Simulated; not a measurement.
# Charge state +1 of V_S in Li9S3N (Pm-3m), part 2 of 2

One charge state (+1) of a vacancy in Li9S3N (Pm-3m), run in a cell of 104 host atoms with 1 S taken out.

Plane-wave PAW DFT, PBEsol; relaxation and single points of a defect supercell at fixed charge in a uniform background.

So far: Set-up; Relaxing the atoms, PBEsol.

### 3. Single point

Level of this step: plane-wave PAW DFT, PBEsol; single point of a charged defect supercell on the structure relaxed with PBEsol.

Defect states can disperse in a cell of this size, so the energy is taken again at a 2×2×2 shifted mesh, on the relaxed structure. This run also reports how far each state near the gap is spread, and the spin density at the nuclei.

The sampling is now a 2×2×2 shifted mesh.

Input file qp1_M1.point/input.yaml:

```yaml
crystal:
  checkpoint: "../qp1_M1.relax.run"
  host: checkpoint
total_charge: 1
basis:
  ecutwfc: 420
  xc_grid: 2
hamiltonian:
  xc: pbesol
kpoints:
  mp_grid: { grid: [2, 2, 2], shift: [0.5, 0.5, 0.5] }
magnetization:
  spin_polarized: true
  initial_magnetization: 1
  spin_locking: { lock_magnetization: hard }
scf:
  occupations: { method: fermi_dirac, width: 0.01 }
  max_iter: 60
output:
  forces: true
  eigenvalues: true
  charged_corrections:
    epsilon: 4.54
    static_epsilon: 11.18
    defect_position: [0.25, 0.5, 0.75]
  eigenstates: { localisation: true }
  populations: true
  efg: {}
checkpoint:
  read: "../qp1_M1.relax.run"
  write: "../qp1_M1.point.run"
  compress: false
  write_wavefunctions: false
  write_every: 100000
```

Launch:

```bash
$ dft run input.yaml --threads 4 --pin off --max-ram 7536MiB --backend cpu --events-out ev --progress --plain --runs-dir out
```

Numbers of over 12 decimals in the logs are rounded to 6 here.

Output:

```text
[...]
crystal.checkpoint: the structure is that of <dir>, a `relax` run, at its step 4: its result, under pbesol at a charge of 1 e; 103 atoms read, 0 with a starting moment; crystal.structure_sha256 for this input is
[...]
Crystal: 103 atoms, lattice volume = 1298.402 Å³
Basis set: ecut = 420 eV, 25413 PW (Γ), exchange–correlation on 150×150×150 points (8 copies of the dense FFT grid, shifted against one another)
Bands: 300, of which v1, the nominal top of the filled ones, is band 197 counted from 1 (196 counted from 0)
Symmetry: 1 space group operations
[...]
k-points: 4 of 8 (time reversal used)
[...]
Starting moments: Σ|m| = 1 μB on 103 of 103 sites; this step starts from the density that it was given
[...]
SCF iter   7: F=-38107.467345 eV  HF=-38107.467345 eV  |F-HF|=2.02e-8  |Δ(HF+E_count)|=   2.04e-8  Δρ=6.49e-7 (↑6.46e-7 ↓6.49e-7)  dr2=2.53e-8  dr2_m=2.86e-10  M=1.000 μB ∫|m|=1.032 μB  ethr=4.66e-12  ⟨swp⟩=3.5  Hψ=5384  notcnv=0
SCF 1 converged in 7 iterations: F = -38107.467345 eV  dr2 = 2.53e-8
[...]
SCF converged after 7 iterations
Stability checked in part: among states of this total moment the steps that led to this state did not find it unstable. No probe was made; neither looks for a lower state of another moment (fixed_total_moment; see scf.lower_state_search)
Magnetization: 1.0000 μB (197.0000 up, 196.0000 down)
Absolute magnetization: 1.0320 μB (∫|ρ↑−ρ↓|, with the PAW one-centre terms)
[...]
Per-site moments (μB) at R_I (Å): [(0.000249751, 0.845138), (0.000250007, 0.845287), (7.428350011507309e-5, 0.851002), [... 100 left out ...]
Free energy (F): -38107.467345 eV
[...]
Internal energy: -38107.467345 eV  (E = F + TS)
E sigma→0 (E₀):  -38107.467345 eV
Fermi energy:    4.838856 (↑ 5.424947, ↓ 4.379995) eV
[...]
--- Forces (eV/Å), atoms counted from 1 ---
  atom   1  Li    -0.00769436    -0.00334806    -0.00021672
  atom   2  Li    -0.00482704    -0.00437482     0.00431506
  [... 13 atoms left out ...]
  atom  16  Li     0.00304783    -0.00072296    -0.00032169
  atom  17  Li     0.00138916    -0.00150843     0.00119139
  [... 1 atom left out ...]
  atom  19  Li    -0.00160751    -0.00456060    -0.00281259
  atom  20  Li    -0.00182198     0.00211355     0.00018468
  atom  21  Li    -0.00663320     0.00057371    -0.00277690
  [... 18 atoms left out ...]
  atom  40  Li    -0.00227388    -0.00157679     0.00526786
  atom  41  Li    -0.00621053     0.00237247    -0.00147100
  [... 2 atoms left out ...]
  atom  44  Li     0.00606194    -0.00056014     0.00266068
  [... 1 atom left out ...]
  atom  46  Li     0.00059430     0.00333767     0.00175752
  [... 1 atom left out ...]
  atom  48  Li    -0.00050671    -0.00007481     0.00805190
  [... 55 atoms left out ...]
  max |Σ_I F_I| component: 5.38e-6 eV/Å
--- PAW observables at the nuclei: V_zz in 10²¹ V/m², potentials from the cell's mean, atoms counted from 1 ---
  [... 30 lines on atoms farther from the defect left out ...]
  atom  16  Li V_zz =    -0.335794   η = 0.4663   by run symmetry: allowed
            electrostatic potential = -165.775429 V   contact ρ = 93.139762 e/Å³   contact ρ_s (e/Å³): all electrons +0.023179, valence +0.021583
  atom  17  Li V_zz =    -0.335547   η = 0.4641   by run symmetry: allowed
[...]
atom  19  Li V_zz =    -0.335046   η = 0.4607   by run symmetry: allowed
[...]
atom  20  Li V_zz =    +0.033794   η = 0.0169   by run symmetry: allowed
[...]
atom  21  Li V_zz =    -0.335309   η = 0.4673   by run symmetry: allowed
[...]
atom  40  Li V_zz =    -0.334643   η = 0.4648   by run symmetry: allowed
[...]
atom  41  Li V_zz =    -0.335223   η = 0.4660   by run symmetry: allowed
[...]
atom  44  Li V_zz =    -0.335532   η = 0.4691   by run symmetry: allowed
[...]
atom  46  Li V_zz =    +0.033165   η = 0.0657   by run symmetry: allowed
[...]
atom  48  Li V_zz =    -0.334326   η = 0.4641   by run symmetry: allowed
[...]
--- Charged-cell corrections in eV (Makov–Payne, q = +1.000 e, ε = 4.540 of the electrons, 11.180 with the ions) ---
[...]
E_corr1          = +0.412447  (monopole, q²α_M/2εL)
  F Makov-Payne    = n/a  (the rows are of the electrons' constant alone; dft place-levels tells what screens the charge)
[...]
--- Band table (eV; the first three rows and the last of 8) ---
[...]
[... further k-points left out ...]
--- Löwdin populations: 103 sites ---
  site symbol       q [e]    m [muB]
     0     Li      2.3600     0.0002
     1     Li      2.3601     0.0002
  [... 13 atoms left out ...]
    15     Li      2.3908     0.0571
    16     Li      2.3908     0.0573
  [... 1 atom left out ...]
    18     Li      2.3914     0.0582
    19     Li      2.3850     0.0358
    20     Li      2.3908     0.0571
  [... 18 atoms left out ...]
    39     Li      2.3910     0.0575
    40     Li      2.3910     0.0573
  [... 2 atoms left out ...]
    43     Li      2.3906     0.0567
  [... 1 atom left out ...]
    45     Li      2.3854     0.0363
  [... 1 atom left out ...]
    47     Li      2.3913     0.0578
  [... 55 atoms left out ...]
  spilling = 0.016244 (of n_electrons = 393.000000)
```

Elapsed: 3.6 min, on 4 threads of Intel Xeon 6975P-C (Granite Rapids), shared host; peak memory 6.8 GiB.

Reading the cycles: dr2 is the Hartree energy of the density residual (eV), the measure of convergence; HF is the Harris–Foulkes estimate of the energy, which meets the free energy F at convergence.

Under PBEsol at a 2×2×2 shifted mesh the largest force component on this structure is 0.01 eV/Å.

States next to the filling edge at the first k-point, on the run's own zero (eigenstates.tsv). The participation number counts the atoms that a state is spread over, of 103; bands count from 0.

| spin | band | energy (eV) | occupation | participation | largest share on | share |
| --- | --- | --- | --- | --- | --- | --- |
| down | 190 | 3.326 | 1.00 | 11.5 | N26 | 0.20 |
| down | 191 | 3.345 | 1.00 | 16.1 | N77 | 0.16 |
| down | 192 | 3.369 | 1.00 | 18.9 | N64 | 0.11 |
| down | 193 | 3.395 | 1.00 | 12.3 | N64 | 0.15 |
| down | 194 | 3.442 | 1.00 | 24.7 | N13 | 0.08 |
| down | 195 | 3.455 | 1.00 | 20.4 | N64 | 0.10 |
| down | 196 | 5.302 | 0.00 | 19.4 | Li41 | 0.08 |
| down | 197 | 6.534 | 0.00 | 91.0 | Li32 | 0.01 |
| down | 198 | 6.574 | 0.00 | 89.3 | Li17 | 0.02 |
| down | 199 | 6.947 | 0.00 | 53.3 | Li7 | 0.04 |
| down | 200 | 7.097 | 0.00 | 46.7 | Li17 | 0.06 |
| up | 191 | 3.343 | 1.00 | 15.7 | N77 | 0.16 |
| up | 192 | 3.365 | 1.00 | 18.7 | N13 | 0.11 |
| up | 193 | 3.393 | 1.00 | 12.2 | N64 | 0.15 |
| up | 194 | 3.436 | 1.00 | 24.7 | N13 | 0.08 |
| up | 195 | 3.451 | 1.00 | 20.0 | N64 | 0.10 |
| up | 196 | 4.376 | 1.00 | 20.4 | Li19 | 0.07 |
| up | 197 | 6.476 | 0.00 | 72.6 | Li17 | 0.05 |
| up | 198 | 6.494 | 0.00 | 89.2 | Li19 | 0.02 |
| up | 199 | 6.696 | 0.00 | 25.4 | Li46 | 0.11 |
| up | 200 | 6.924 | 0.00 | 57.4 | Li16 | 0.05 |
| up | 201 | 7.025 | 0.00 | 25.4 | Li44 | 0.09 |

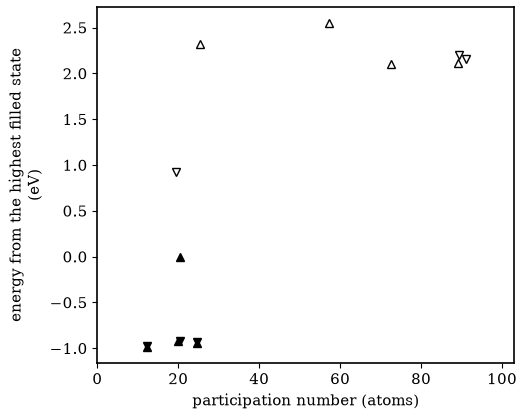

States next to the filling edge at the first k-point: energy against spread. Filled marks are occupied, open marks empty; triangles up and down are the spins.

Under PBEsol at the first k-point of a 2×2×2 shifted mesh, the highest filled state is spin up, spread over 20 of 103 atoms, and the lowest empty one, 0.93 eV above it, is spin down, spread over 19 of 103 atoms.

Löwdin populations of the atoms near the centre, and their excess over far atoms of the same element, which can also hold differences between inequivalent host sites (the log counts sites from 0):

| atom | distance from the centre (Å) | electrons | excess |
| --- | --- | --- | --- |
| Li19 | 2.58 | 2.391 | 0.030 |
| Li48 | 2.58 | 2.391 | 0.030 |
| Li40 | 2.58 | 2.391 | 0.029 |
| Li41 | 2.59 | 2.391 | 0.029 |
| Li17 | 2.59 | 2.391 | 0.029 |
| Li44 | 2.59 | 2.391 | 0.029 |
| Li16 | 2.59 | 2.391 | 0.029 |
| Li21 | 2.59 | 2.391 | 0.029 |

The atoms' spheres hold 0.19 of the 1 μB, none over 0.02 μB.

Isotropic hyperfine couplings from the contact spin densities (Fermi contact term with core polarisation, no dipolar part), the largest:

```csv
atom,isotope,distance from the centre (Å),contact spin density (e/Å³),A (MHz)
Li46,7Li,2.90,0.0325,8.4
Li20,7Li,2.91,0.0318,8.2
Li19,7Li,2.58,0.0239,6.2
Li48,7Li,2.58,0.0237,6.1
Li41,7Li,2.59,0.0234,6.0
Li40,7Li,2.58,0.0234,6.0
Li17,7Li,2.59,0.0232,6.0
Li16,7Li,2.59,0.0232,6.0
Li21,7Li,2.59,0.0232,6.0
Li44,7Li,2.59,0.0230,5.9
```

### 4. What came out

```json
{
  "charge": "+1",
  "total moment": "1.00 μB, locked in the input",
  "energy gained in the first finished relaxation of this state as set up": "1.00 eV, from the randomly displaced start",
  "largest displacement from the ideal sites": "0.18 Å",
  "atoms nearest to the centre": "Li 2.58, Li 2.58, Li 2.58, Li 2.59, Li 2.59, Li 2.59, Li 2.59, Li 2.59 Å",
  "correction by place-levels, image charge and alignment (PBEsol)": "0.00 eV",
  "highest filled state at the first k-point": "spin up, spread over 20 of 103 atoms",
  "lowest empty state at the first k-point": "0.93 eV above it, spin down, spread over 19 of 103 atoms",
  "largest contact hyperfine coupling": "8.4 MHz (7Li, Li46)"
}
```

At charge +1 the cell relaxes by 1.00 eV from its start (a figure that depends in part on that start) in its first finished relaxation; after the last one (PBEsol) atoms stand up to 0.18 Å from the ideal sites; at the first k-point the highest filled state is spread over 20 of 103 atoms and the lowest empty one lies 0.93 eV above it. place-levels (PBEsol) holds charge +1 at 1 μB, and puts (+2/+1) at 0.57 eV and (+1/0) at 1.26 eV above the valence top, with a gap of 2.37 eV. The energy fell by 1.002 eV from the randomly displaced start; against the sites as typed, Li20 ends farthest off, by 0.18 Å, once the mean shift is taken out. Against a neutral run at the same places, place-levels reads the difference in charge as narrow (1.40 Å where it is widest against the cell, wide from 1.89 Å); the carrier so read can be that of either run. What this leaves open: PBEsol makes the gap too small and tends to spread out bound carriers.

[Logs are printed without paths, hosts, clocks, repeated set-up lines and the standing remarks that a program may print on its own settings, such as how far it seeks lower states.]

[Hosts, paths, dates, database ids (printed as entryN), source tags and the programs' standing remarks are cut or masked in the printed files.]

[A defect's name tells the site on which it was built; relaxed atoms can leave that site.]

[For some hosts the program warned that the k-mesh of the response run may be too coarse for force constants and the static dielectric constant; such warnings are not shown here.]
